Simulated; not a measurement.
Single-point calculation of TlBi3

- system: TlBi3 (Pm-3m, 4 atoms in the cell)
- method: DFT, r2SCAN, plane waves, PAW, no spin polarisation

The structure derives from a Materials Project entry. Figures and captions count atoms from 1; the log counts them from 0 in places.

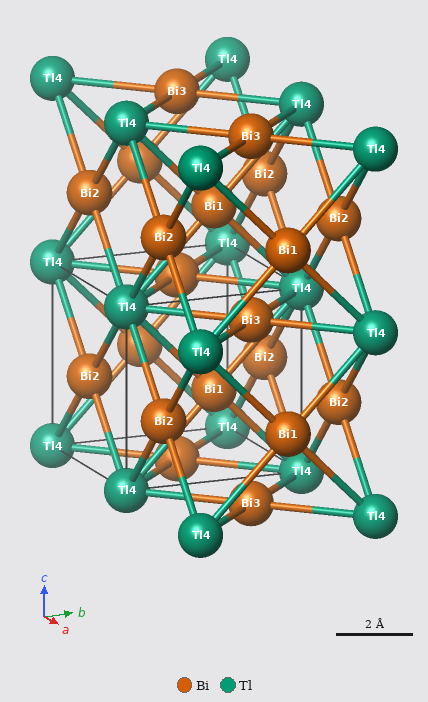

Figure 1. The structure (ball-and-stick view of the cell of the calculation, repeated 2 × 1 × 2, seen slightly off an axis; atoms are numbered from 1 in the order of the input). An atom can appear more than once, as a periodic image.

**The input**
```yaml
crystal:
  lattice:
    - [5.0351443955, 0.0, 0.0]
    - [0.0, 5.0351443955, 0.0]
    - [0.0, 0.0, 5.0351443955]
  atoms:
    - { symbol: Bi, position: [0.0, 0.5, 0.5] }
    - { symbol: Bi, position: [0.5, 0.0, 0.5] }
    - { symbol: Bi, position: [0.5, 0.5, 0.0] }
    - { symbol: Tl, position: [0.0, 0.0, 0.0] }
basis:
  ecutwfc: 500
  ecutrho_ratio: 4
kpoints:
  mp_grid: { grid: [4, 4, 4] }
hamiltonian:
  xc: r2scan
scf:
  occupations: { method: gaussian, width: 0.05 }
output:
  forces: true
  stress: true
```

Machine: 4 threads of Intel Xeon (Sapphire Rapids), 32 GiB of memory available, shared host.

Command:
```bash
dft run input.yaml --threads 4 --pin off --max-ram 9216MiB --backend cpu --events-out ev --progress --plain --runs-dir out
```

**Log**
```
Engine: dft, x86_64-unknown-linux-gnu
Pseudopotentials: kind: paw
Pseudopotential: Bi, paw, valence charge 15, recommended cutoff 500 eV (meta_gga), Bi.paw
Pseudopotential: Tl, paw, valence charge 13, recommended cutoff 500 eV (meta_gga), Tl.paw
Functional definition: r2SCAN
  parameter k0 = 0.174
  parameter k1 = 0.065
  parameter a1 = 4.9479
  exchange = r2scan_x(k0 = k0, k1 = k1, a1 = a1)
  correlation = r2scan_c
Crystal: 4 atoms, lattice volume = 127.654 Å³
Basis set: ecut = 500 eV, 3239 PW (Γ), exchange–correlation on 160×160×160 points (64 copies of the dense FFT grid, shifted against one another)
Bands: 33, of which v1, the nominal top of the filled ones, is band 29 counted from 1 (28 counted from 0)
Symmetry: 48 space group operations
Space group: Pm-3m (ITA 221), of the structure as read, at distance tolerance 5.0e-5 Å
k-points: 10 of 64
Non-local potential: Bi, projectors of the file, l = 0: 2, l = 1: 2, l = 2: 2, l = 3: 2
Non-local potential: Tl, projectors of the file, l = 0: 2, l = 1: 2, l = 2: 2, l = 3: 1
PAW form: soft (Blöchl's): semilocal exchange-correlation on the pseudo side does not see the compensation charge
PAW frozen core: Bi, regenerated for the run's functional (the file was generated under x = pbe(κ = 0.804, μ = 0.2195149727645171), c = pbe(β = 0.06672455060314922))
PAW frozen core: Tl, regenerated for the run's functional (the file was generated under x = pbe(κ = 0.804, μ = 0.2195149727645171), c = pbe(β = 0.06672455060314922))
PAW one-centre angular grid: Bi, 590 points (default); XC on 160 Gauss nodes
PAW one-centre angular grid: Tl, 590 points (default); XC on 160 Gauss nodes
Initial density: superposition of atomic densities (neutral atoms: chi_scale 0, normalization atom), corrected by the library's trained network
Initial wavefunctions: pseudopotential atomic-orbital guess
Functional: x = r2scan, c = r2scan; τ floored in thin density (d = 2e-4 eV/Å³)
SCF iter   1: F=—  HF=-48691.042217 eV  |F-HF|=—  |Δ(HF+E_count)|=         —  Δρ=5.69e-3  dr2=4.76e-2  dr2_τ=5.08e-3  ethr=1.77e-3  ⟨swp⟩=8.0  Hψ=1399  notcnv=0
preconditioner: auto → Resta (q_TF=auto, 2.392 Å⁻¹)  ε∞=3.0  [insulator: Δε(μ)=0.059 eV  Ē_g=17.717 eV  σ=0.050 eV  W_gap=0.54  n_scr=26 (ndim 8)  ℏωp=25.0 eV  f_vac=0.000  D(μ)=9.27/eV (n_scr^D=92)  ε∞_Penn≈3.0]
SCF iter   2: F=—  HF=-48691.047533 eV  |F-HF|=—  |Δ(HF+E_count)|=   5.32e-3  Δρ=2.54e-3  dr2=1.17e-2  dr2_τ=3.91e-4  ethr=8.20e-5  ⟨swp⟩=2.0  Hψ=587  notcnv=0  defer=2
preconditioner: auto → Kerker (q_TF=auto, 2.392 Å⁻¹)  [metal: Δε(μ)=0.048 eV  Ē_g=17.671 eV  σ=0.050 eV  W_gap=0.44  n_scr=26 (ndim 8)  ℏωp=25.0 eV  f_vac=0.000  D(μ)=9.12/eV (n_scr^D=92)]
SCF iter   3: F=—  HF=-48691.048054 eV  |F-HF|=—  |Δ(HF+E_count)|=   5.21e-4  Δρ=6.96e-4  dr2=1.14e-3  dr2_τ=2.37e-5  ethr=2.02e-5  ⟨swp⟩=2.0  Hψ=469  notcnv=0  defer=2
SCF iter   4: F=—  HF=-48691.048386 eV  |F-HF|=—  |Δ(HF+E_count)|=   3.32e-4  Δρ=1.70e-4  dr2=5.49e-5  dr2_τ=6.14e-7  ethr=1.97e-6  ⟨swp⟩=2.0  Hψ=437  notcnv=0  defer=2
SCF iter   5: F=—  HF=-48691.048481 eV  |F-HF|=—  |Δ(HF+E_count)|=   9.50e-5  Δρ=4.48e-5  dr2=4.35e-6  dr2_τ=3.97e-8  ethr=9.47e-8  ⟨swp⟩=2.0  Hψ=469  notcnv=0  defer=2
SCF iter   6: F=—  HF=-48691.048484 eV  |F-HF|=—  |Δ(HF+E_count)|=   3.59e-6  Δρ=1.44e-5  dr2=6.23e-7  dr2_τ=6.32e-9  ethr=7.51e-9  ⟨swp⟩=2.0  Hψ=453  notcnv=0  defer=2
SCF iter   7: F=-48691.048485 eV  HF=-48691.048485 eV  |F-HF|=1.74e-8  |Δ(HF+E_count)|=   3.01e-7  Δρ=3.47e-6  dr2=1.66e-8  dr2_τ=4.79e-10  ethr=2.20e-10  ⟨swp⟩=5.0  Hψ=1342  notcnv=0
SCF 1 converged in 7 iterations: F = -48691.048485 eV  dr2 = 1.66e-8
  greatest PAW one-centre occupation: 0.986 electrons in one spin orbital (limit 2), on the Bi atom at site 2 (counted from 0), in its partial waves of l = 2
SCF converged after 7 iterations
Free energy (F): -48691.048485 eV
Harris-Foulkes:  -48691.048485 eV  (|F-HF|=1.74e-8)
Internal energy: -48691.037422 eV  (E = F + TS)
E sigma→0 (E₀):  -48691.042953 eV
Entropy (-TS):   -0.011062 eV (-2.766 meV/atom)
Fermi energy:    10.492837 eV
--- Per-component energies (eV) ---
  E_band       = -313.016946
  E_kinetic    = 1235.980061
  E_local      = -5218.303260  (includes V_loc(G=0)·N_el)
  E_nonlocal   = 2000.712639
  E_hartree    = 1707.370017
  E_xc         = -639.941267
  E_vxc        = -624.690792  (∫ρ·V_xc dr)
  E_paw        = -42257.288263  (= ΣΔE_a)
  E_vpaw       = -1166.181229  (= ΣTr[D̂ρ^β])
  E_aug_tail   = -0.000828  (compensation charges beyond the density's cutoff)
  E_vtau       = 44.730354  (kinetic-family band-sum trace: ∫τ·v_τ [+ j·A + Jᵃ·Aᵃ] dr)
  E_ewald      = -5523.232923
  E_core_change = 3.666403  (= ΣΔE_core)
  E_smearing   = -0.011062  (= −TS)
  E_closure    = -0.000000  (closes the sum)
  Σ components = -48691.048485   (vs F -48691.048485, Δ=0.00e0)
--- Forces (eV/Å), atoms counted from 1 ---
  atom   1  Bi     0.00000000     0.00000000    -0.00000000
  atom   2  Bi     0.00000000    -0.00000000     0.00000000
  atom   3  Bi     0.00000000    -0.00000000    -0.00000000
  atom   4  Tl    -0.00000000     0.00000000    -0.00000000
  max |Σ_I F_I| component: 2.09e-28 eV/Å
--- Stress (GPa, compression-positive) ---
       -0.674291       0.000000       0.000000
        0.000000      -0.674291       0.000000
        0.000000       0.000000      -0.674291
  P = ⅓ Tr σ = -0.6743 GPa (-6.743 kbar)
```

**Summary**

| quantity | value |
| --- | --- |
| outcome | converged |
| space group (tolerance 0.01 Å) | Pm-3m (221) |
| electrons treated | 58 |
| free energy | −48691.0485 eV |
| Fermi energy | 10.493 eV |
| pressure | −0.67 GPa |
| largest force (length of the vector) | under 0.001 eV/Å |
| wall time | 1.9 s (CPU time 6.4 s) |
| peak memory | 0.76 GiB |

**Notes**

Settings chosen away from the usual ones: kpoints.mp_grid.grid = [4, 4, 4]. These settings are looser than, or depart from, a standard set-up, so the numbers are not reference values for this system. Spin–orbit coupling is left out, which matters for Bi and Tl.
